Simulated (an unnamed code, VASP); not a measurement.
# Cross-check of BiBrO between VASP and the unnamed code, part 2 of 2

One calculation is typed for both programs; each brings its own data sets and cutoff. How far apart do they land?

VASP 6.6.1 and the unnamed code.

So far. Step 2 (VASP: band structure, PBEsol, spin-orbit coupling): The run ends at a pressure of 0.40 GPa, with forces up to 0.31 eV/Å.

The database entry behind the starting cell differs from later determinations by our own check (0.1 to 0.3 % short, probably kX units), so it need not match the best structure at ambient conditions.

### Step 3. The unnamed code: band structure, PBEsol, spin-orbit coupling

Level of this step: the unnamed code beside VASP: Kohn-Sham DFT, plane waves, PBEsol, spin-orbit coupling (unnamed code).

The unnamed code runs on its fully relativistic PAW (standard-fr) files.

The same cell, functional, mesh and smearing now go to the unnamed code, which takes its cutoff from its data sets.

Contents of input.yaml:

```yaml
crystal:
  lattice:
    - [3.916, 0.0, 0.0]
    - [0.0, 3.916, 0.0]
    - [0.0, 0.0, 8.077]
  atoms:
    - { symbol: Bi, position: [0.0, 0.5, 0.154] }
    - { symbol: Bi, position: [0.5, 0.0, 0.846] }
    - { symbol: Br, position: [0.0, 0.5, 0.653] }
    - { symbol: Br, position: [0.5, 0.0, 0.347] }
    - { symbol: O, position: [0.0, 0.0, 0.0] }
    - { symbol: O, position: [0.5, 0.5, 0.0] }
hamiltonian:
  xc: pbesol
  pseudopotentials: { kind: paw_fr }
magnetization:
  noncollinear: true
  spin_orbit: true
kpoints:
  mp_grid: { grid: [4, 4, 2] }
  band_path:
    path:
      - [0.0, 0.0, 0.0]
      - [0.0, 0.13333, 0.0]
      - [0.0, 0.3, 0.0]
      - [0.0, 0.46667, 0.0]
      - [0.1, 0.5, 0.0]
      - [0.26667, 0.5, 0.0]
      - [0.43333, 0.5, 0.0]
      - [0.43333, 0.43333, 0.0]
      - [0.26667, 0.26667, 0.0]
      - [0.1, 0.1, 0.0]
      - [0.0, 0.0, 0.03333]
      - [0.0, 0.0, 0.2]
      - [0.0, 0.0, 0.36667]
      - [0.0, 0.0, 0.4]
      - [0.0, 0.0, 0.5]
      - [0.0, 0.16667, 0.5]
      - [0.0, 0.3, 0.5]
      - [0.0, 0.4, 0.5]
      - [0.0, 0.46667, 0.5]
      - [0.1, 0.5, 0.5]
      - [0.26667, 0.5, 0.5]
      - [0.43333, 0.5, 0.5]
      - [0.43333, 0.43333, 0.5]
      - [0.26667, 0.26667, 0.5]
      - [0.1, 0.1, 0.5]
      - [0.0, 0.5, 0.03333]
      - [0.0, 0.5, 0.2]
      - [0.0, 0.5, 0.36667]
      - [0.5, 0.5, 0.0]
      - [0.5, 0.5, 0.16667]
      - [0.5, 0.5, 0.33333]
      - [0.5, 0.5, 0.5]
    npoints: 1
scf:
  occupations: { method: gaussian, width: 0.02 }
  n_extra_bands: 18
output:
  forces: true
  stress: true
  eigenvalues: true
```

Command:

```console
> dft run input.yaml --threads 4 --pin off --max-ram 9216MiB --backend cpu --events-out ev --progress --plain --runs-dir out
```

Numbers of over 12 decimals in the logs are rounded to 6 here.

What it wrote:

```text
scf.n_extra_bands = 18 over 56 filled bands (N_el = 56.0): the run solves 74 bands
Engine: dft, aarch64-unknown-linux-gnu
Pseudopotentials: kind: paw_fr
Pseudopotential: Bi, paw_fr, valence charge 15, recommended cutoff 420 eV (normal), Bi.paw#standard-fr
Pseudopotential: Br, paw_fr, valence charge 7, recommended cutoff 420 eV (normal), Br.paw#standard-fr
Pseudopotential: O, paw_fr, valence charge 6, recommended cutoff 420 eV (normal), O.paw#standard-fr
Functional definition: PBEsol
  exchange = pbesol_x
  correlation = pbesol_c
non-collinear run that drives no moment, with spin-orbit: no starting moment large enough to seed its density (crystal.atoms[].spin), no starting occupations that ask for one, no magnetisation constraint and no magnetic field, so the semilocal B_xc is pinned to zero
Crystal: 6 atoms, lattice volume = 123.861 Å³
Basis set: ecut = 420 eV, 2419 PW (Γ), exchange–correlation on 54×54×108 points (8 copies of the dense FFT grid, shifted against one another)
Bands: 74, of which v1, the nominal top of the filled ones, is band 56 counted from 1 (55 counted from 0)
Symmetry: 16 space group operations + 16 with time reversal
Magnetic group: BNS 129.412 (UNI 1072), of the structure as read, at distance tolerance 5.0e-5 Å
k-points: 12 of 32
Projection manifold: j_resolved (fully-relativistic pseudo-atomic orbitals)
Non-local potential: Bi, projectors of the file, l = 0: 2, l = 1: 4, l = 2: 4, l = 3: 4
Non-local potential: Br, projectors of the file, l = 0: 2, l = 1: 4, l = 2: 4
Non-local potential: O, projectors of the file, l = 0: 2, l = 1: 4, l = 2: 2
PAW form: soft (Blöchl's): semilocal exchange-correlation on the pseudo side does not see the compensation charge
PAW frozen core: Bi, regenerated for the run's functional, and the local potential with it (the file was generated under x = pbe(κ = 0.804, μ = 0.219515), c = pbe(β = 0.066725))
PAW frozen core: Br, regenerated for the run's functional, and the local potential with it (the file was generated under x = pbe(κ = 0.804, μ = 0.219515), c = pbe(β = 0.066725))
PAW frozen core: O, regenerated for the run's functional, and the local potential with it (the file was generated under x = pbe(κ = 0.804, μ = 0.219515), c = pbe(β = 0.066725))
PAW one-centre angular grid: Bi, 590 points (default); XC on 64 Gauss nodes
PAW one-centre angular grid: Br, 110 points (default); XC on 64 Gauss nodes
PAW one-centre angular grid: O, 110 points (default); XC on 64 Gauss nodes
Initial density: superposition of atomic densities (chi_scale 0.1, normalization cell, long waves kept (reshape's long-wave potential 0.03 eV rms))
Initial wavefunctions: pseudopotential atomic-orbital guess
Functional: x = pbesol(κ = 0.804, μ = 0.123457), c = pbesol(β = 0.046)
SCF iter   1: F=—  HF=-31162.483453 eV  |F-HF|=—  |Δ(HF+E_count)|=         —  Δρ=3.43e-2  dr2=1.26e0  dr2_m=0.00e0 (ungated)  ethr=3.10e-3  |M|=0.00e0 ∫|m|=0.00e0 μB  |m|>n=0.0e0 m-floor=0.0e0 τ_xc=0.0e0  β_m=0.30  ⟨swp⟩=6.9  Hψ=2006  notcnv=0  defer=70
preconditioner: auto → Resta (q_TF=auto, 2.390 Å⁻¹)  ε∞=2.9  [insulator: Δε(μ)=1.901 eV  Ē_g=17.992 eV  σ=0.020 eV  W_gap=1.00  n_scr=30 (ndim 8)  ℏωp=25.0 eV  f_vac=0.001  D(μ)=0.00/eV (n_scr^D=0)  ε∞_Penn≈2.9]
spin=Noncollinear: Resta preconditioning applied to the charge; magnetization (m_x, m_y, m_z) channels mix plain (no charge-response kernel on spin).
SCF iter   2: F=—  HF=-31162.274839 eV  |F-HF|=—  |Δ(HF+E_count)|=   2.09e-1  Δρ=2.28e-2  dr2=5.09e-1  dr2_m=0.00e0 (ungated)  ethr=2.25e-3  |M|=0.00e0 ∫|m|=0.00e0 μB  |m|>n=0.0e0 m-floor=0.0e0 τ_xc=0.0e0  β_m=0.54  ⟨swp⟩=2.0  Hψ=541  notcnv=0  defer=166
SCF iter   3: F=—  HF=-31162.210111 eV  |F-HF|=—  |Δ(HF+E_count)|=   6.47e-2  Δρ=1.24e-2  dr2=1.79e-1  dr2_m=0.00e0 (ungated)  ethr=9.10e-4  |M|=0.00e0 ∫|m|=0.00e0 μB  |m|>n=0.0e0 m-floor=0.0e0 τ_xc=0.0e0  β_m=0.48  ⟨swp⟩=2.0  Hψ=722  notcnv=0  defer=166
SCF iter   4: F=—  HF=-31162.189240 eV  |F-HF|=—  |Δ(HF+E_count)|=   2.09e-2  Δρ=3.35e-3  dr2=9.32e-3  dr2_m=0.00e0 (ungated)  ethr=3.19e-4  |M|=0.00e0 ∫|m|=0.00e0 μB  |m|>n=0.0e0 m-floor=0.0e0 τ_xc=0.0e0  β_m=0.67  ⟨swp⟩=2.1  Hψ=601  notcnv=0  defer=166
SCF iter   5: F=—  HF=-31162.191231 eV  |F-HF|=—  |Δ(HF+E_count)|=   1.99e-3  Δρ=6.30e-4  dr2=4.86e-4  dr2_m=0.00e0 (ungated)  ethr=1.66e-5  |M|=0.00e0 ∫|m|=0.00e0 μB  |m|>n=0.0e0 m-floor=0.0e0 τ_xc=0.0e0  β_m=0.64  ⟨swp⟩=3.1  Hψ=816  notcnv=0  defer=166
SCF iter   6: F=—  HF=-31162.191239 eV  |F-HF|=—  |Δ(HF+E_count)|=   8.40e-6  Δρ=2.04e-4  dr2=4.10e-5  dr2_m=0.00e0 (ungated)  ethr=8.68e-7  |M|=0.00e0 ∫|m|=0.00e0 μB  |m|>n=0.0e0 m-floor=0.0e0 τ_xc=0.0e0  β_m=0.77  ⟨swp⟩=2.2  Hψ=569  notcnv=0  defer=166
SCF iter   7: F=—  HF=-31162.191442 eV  |F-HF|=—  |Δ(HF+E_count)|=   2.02e-4  Δρ=6.21e-5  dr2=4.03e-6  dr2_m=0.00e0 (ungated)  ethr=7.31e-8  |M|=0.00e0 ∫|m|=0.00e0 μB  |m|>n=0.0e0 m-floor=0.0e0 τ_xc=0.0e0  β_m=0.88  ⟨swp⟩=2.9  Hψ=706  notcnv=0  defer=166
SCF iter   8: F=-31162.191445 eV  HF=-31162.191445 eV  |F-HF|=2.79e-8  |Δ(HF+E_count)|=   3.05e-6  Δρ=9.53e-6  dr2=9.71e-8  dr2_m=0.00e0 (ungated)  ethr=1.79e-10  |M|=0.00e0 ∫|m|=0.00e0 μB  |m|>n=0.0e0 m-floor=0.0e0 τ_xc=0.0e0  ⟨swp⟩=13.6  Hψ=3090  notcnv=0
SCF 1 converged in 8 iterations: F = -31162.191445 eV  dr2 = 9.71e-8
  greatest PAW one-centre occupation: 0.990 electrons in one spin orbital (limit 2), on the Bi atom at site 1 (counted from 0), in its partial waves of l = 2
NSCF: frozen V_eff on 32 k-points
SCF converged after 8 iterations
Magnetization: |M| = 0.0000 μB,  M = (+0.0000, +0.0000, +0.0000) μB
Absolute magnetization: 0.0000 μB (∫|m|)
  site 0: m = (+0.0000, +0.0000, +0.0000) μB, |m| = 0.0000 μB  (R = 0.96 Å)
  site 1: m = (+0.0000, +0.0000, +0.0000) μB, |m| = 0.0000 μB  (R = 0.96 Å)
  site 2: m = (+0.0000, +0.0000, +0.0000) μB, |m| = 0.0000 μB  (R = 1.31 Å)
  site 3: m = (+0.0000, +0.0000, +0.0000) μB, |m| = 0.0000 μB  (R = 1.31 Å)
  site 4: m = (+0.0000, +0.0000, +0.0000) μB, |m| = 0.0000 μB  (R = 0.96 Å)
  site 5: m = (+0.0000, +0.0000, +0.0000) μB, |m| = 0.0000 μB  (R = 0.96 Å)
Free energy (F): -31162.191445 eV
Harris-Foulkes:  -31162.191445 eV  (|F-HF|=2.79e-8)
Internal energy: -31162.191445 eV  (E = F + TS)
E sigma→0 (E₀):  -31162.191445 eV
Fermi energy:    8.326310 eV
--- Per-component energies (eV) ---
  E_band       = -227.670326
  E_kinetic    = 1220.476641
  E_local      = -5444.299584  (includes V_loc(G=0)·N_el)
  E_nonlocal   = 1371.461293
  E_hartree    = 1990.822629
  E_xc         = -972.242429
  E_vxc        = -686.020619  (∫ρ·V_xc dr)
  E_paw        = -25812.443991  (= ΣΔE_a)
  E_vpaw       = -670.935223  (= ΣTr[D̂ρ^β])
  E_aug_tail   = 0.004082  (compensation charges beyond the density's cutoff)
  E_ewald      = -3516.430001
  E_core_change = 0.459916  (= ΣΔE_core)
  E_smearing   = -0.000000  (= −TS)
  E_closure    = -0.000000  (closes the sum)
  Σ components = -31162.191445   (vs F -31162.191445, Δ=0.00e0)
--- Forces (eV/Å), atoms counted from 1 ---
  atom   1  Bi     0.00000000     0.00000000     0.29454245
  atom   2  Bi    -0.00000000     0.00000000    -0.29454245
  atom   3  Br    -0.00000000     0.00000000     0.13132864
  atom   4  Br     0.00000000     0.00000000    -0.13132864
  atom   5  O     -0.00000000     0.00000000    -0.00000000
  atom   6  O      0.00000000     0.00000000     0.00000000
  max |Σ_I F_I| component: 1.03e-25 eV/Å
--- Stress (GPa, compression-positive) ---
        0.244972       0.000000      -0.000000
        0.000000       0.244972      -0.000000
       -0.000000      -0.000000       0.634805
  P = ⅓ Tr σ = 0.3749 GPa (3.749 kbar)
--- Band table (eV; the first three rows and the last of 12) ---
  k-point 0: bands = [... 52 lower, 6.8406, 6.8406, 6.8934, 6.8934, 9.4346, 9.4346, 9.9381, 9.9381, ... 14 higher]
  k-point 1: bands = [... 52 lower, 7.1369, 7.1369, 7.3754, 7.3754, 9.2695, 9.2695, 9.3523, 9.3523, ... 14 higher]
  k-point 2: bands = [... 52 lower, 7.1517, 7.1517, 7.3641, 7.3641, 10.2739, 10.2739, 10.7816, 10.7816, ... 14 higher]
  k-point 11: bands = [... 52 lower, 6.3415, 6.3415, 6.3415, 6.3415, 10.8991, 10.8991, 10.8991, 10.8991, ... 14 higher]
```

Elapsed: 24 s, on 4 threads of Arm Neoverse V1, shared host; peak memory 0.92 GiB.

In the SCF lines HF is the Harris–Foulkes energy and dr2 the Hartree energy of the density residual, in eV; the loop may stop once dr2 is under the threshold and the program's other checks hold. Hψ counts applications of the Hamiltonian.

### Step 4. Side by side

Known differences besides the PAW data sets themselves: spin-orbit coupling enters by fully relativistic files in the unnamed code and inside the spheres in VASP; the cutoff is 420 eV in the unnamed code and 520 eV in VASP; the unnamed code makes its cores anew for this functional, VASP keeps those of its PBE data sets. Total energies have different zeros and are not compared.

Both answers:

```
                     quantity  unnamed  VASP  difference
               pressure (GPa)    0.37   0.40       -0.02
gap over the path points (eV)   1.740  1.823      -0.082
```

Forces (eV/Å; atoms numbered as in POSCAR):

```
atom       unnamed x, y, z          VASP x, y, z
 Bi1   0.000, 0.000, 0.295   0.000, 0.000, 0.312
 Bi2  0.000, 0.000, -0.295  0.000, 0.000, -0.312
 Br3   0.000, 0.000, 0.131   0.000, 0.000, 0.128
 Br4  0.000, 0.000, -0.131  0.000, 0.000, -0.128
  O5   0.000, 0.000, 0.000   0.000, 0.000, 0.000
  O6   0.000, 0.000, 0.000   0.000, 0.000, 0.000
```

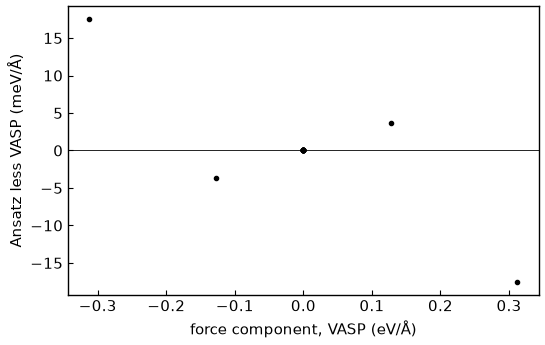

Difference of the force components against their size.

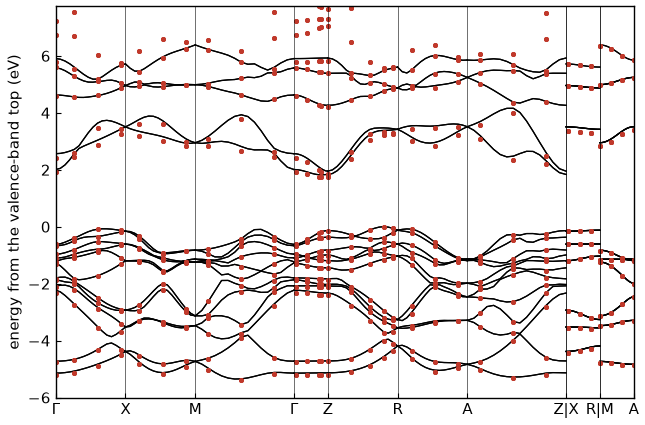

Bands from VASP (lines) and levels from the unnamed code (dots). Dots without a line are higher empty bands that the VASP plot leaves out.

Levels at points of the path, from each program's valence-band top (eV; 8 filled, then empty):

```
k (reciprocal lattice)                                                                        unnamed                                                                           VASP
     0.000 0.000 0.000  -1.10 -1.10 -0.97 -0.97 -0.67 -0.67 -0.62 -0.62 1.92 1.92 2.43 2.43 4.61 4.61  -1.09 -1.09 -0.97 -0.97 -0.67 -0.67 -0.62 -0.62 2.01 2.01 2.56 2.56 4.63 4.63
     0.000 0.133 0.000  -0.98 -0.98 -0.80 -0.80 -0.49 -0.49 -0.41 -0.41 2.46 2.46 2.57 2.57 4.56 4.56  -0.96 -0.96 -0.80 -0.80 -0.49 -0.49 -0.40 -0.40 2.56 2.56 2.72 2.72 4.56 4.56
     0.000 0.300 0.000  -0.80 -0.80 -0.53 -0.53 -0.35 -0.35 -0.09 -0.09 2.87 2.87 3.48 3.48 4.61 4.61  -0.79 -0.79 -0.52 -0.52 -0.34 -0.34 -0.09 -0.09 3.04 3.04 3.64 3.64 4.61 4.61
     0.000 0.467 0.000  -0.65 -0.65 -0.60 -0.60 -0.19 -0.19 -0.13 -0.13 3.27 3.27 3.42 3.42 4.87 4.87  -0.64 -0.64 -0.59 -0.59 -0.19 -0.19 -0.13 -0.13 3.43 3.43 3.58 3.58 4.88 4.88
     0.100 0.500 0.000  -0.78 -0.78 -0.75 -0.75 -0.42 -0.42 -0.33 -0.33 3.18 3.18 3.62 3.62 4.94 4.94  -0.77 -0.77 -0.74 -0.74 -0.42 -0.42 -0.34 -0.34 3.35 3.35 3.77 3.77 4.93 4.93
     0.267 0.500 0.000  -1.17 -1.17 -1.09 -1.09 -0.95 -0.95 -0.93 -0.93 3.02 3.02 3.61 3.61 4.90 4.90  -1.16 -1.16 -1.09 -1.09 -0.94 -0.94 -0.92 -0.92 3.16 3.16 3.72 3.72 4.92 4.92
     0.433 0.500 0.000  -1.23 -1.23 -1.23 -1.23 -0.87 -0.87 -0.85 -0.85 2.83 2.83 2.99 2.99 4.96 4.96  -1.19 -1.19 -1.19 -1.19 -0.86 -0.86 -0.84 -0.84 2.94 2.94 3.09 3.09 4.98 4.98
     0.433 0.433 0.000  -1.22 -1.22 -1.20 -1.20 -0.97 -0.97 -0.80 -0.80 2.83 2.83 3.08 3.08 4.91 4.91  -1.21 -1.21 -1.16 -1.16 -0.96 -0.96 -0.79 -0.79 2.95 2.95 3.18 3.18 4.93 4.93
     0.267 0.267 0.000  -1.06 -1.06 -0.67 -0.67 -0.52 -0.52 -0.43 -0.43 2.67 2.67 3.79 3.79 4.62 4.62  -1.05 -1.05 -0.66 -0.66 -0.52 -0.52 -0.42 -0.42 2.82 2.82 3.93 3.93 4.63 4.63
     0.100 0.100 0.000  -0.97 -0.97 -0.73 -0.73 -0.46 -0.46 -0.35 -0.35 2.46 2.46 2.62 2.62 4.48 4.48  -0.96 -0.96 -0.73 -0.73 -0.45 -0.45 -0.34 -0.34 2.58 2.58 2.75 2.75 4.47 4.47
```

The forces differ by 6.0 meV/Å r.m.s., which is 5.3 % of the r.m.s. force of 0.11 eV/Å (both taken over all components). Among the levels compared (up to four filled and three empty ones at each point), filled levels agree within 39 meV and empty ones within 177 meV. The unnamed code's pressure holds a Pulay correction of 0.24 GPa; VASP's holds none.

### Step 5. Looking for the cause

The difference is large enough to ask for its cause, so further runs change the set-up of one program at a time, as the table lists.

```
                                                           run  difference in gap over the path points (eV)
                                                      as above                                       -0.082
cores kept as stored, as VASP does, whose cores stay as stored                                       -0.083
                   norm-conserving potentials (cutoff 1143 eV)                                       -0.078
```

Wall times of the further runs, in the table's order: the unnamed code 24 s and the unnamed code 1.7 min, on 4 threads of Arm Neoverse V1, shared host.

### Step 6. Outcome

```yaml
difference_in_gap_over_the_path_points_band_structure_pbesol_spin_orbit_coupling: -0.082 eV
```

The difference in gap over the path points is -0.082 eV (band structure, PBEsol, spin-orbit coupling), at about the 0.08 eV picked in this series as the mark of a large difference. For band structure, PBEsol, spin-orbit coupling: no further run halves the difference in gap over the path points; only the unnamed code's side was varied. 1 further run on this material is not shown. Differences of this kind measure data sets and numerical settings, not the functional's error against experiment.

[Lines on the potential files, build, host, timing and source positions are cut from VASP's logs without a mark.]

[Logs are printed without paths, hosts, clocks, repeated set-up lines and the standing remarks that a program may print on its own settings, such as how far it seeks lower states.]

[Hosts, paths, dates, database ids (printed as entryN), source tags and the programs' standing remarks are cut or masked in the printed files.]
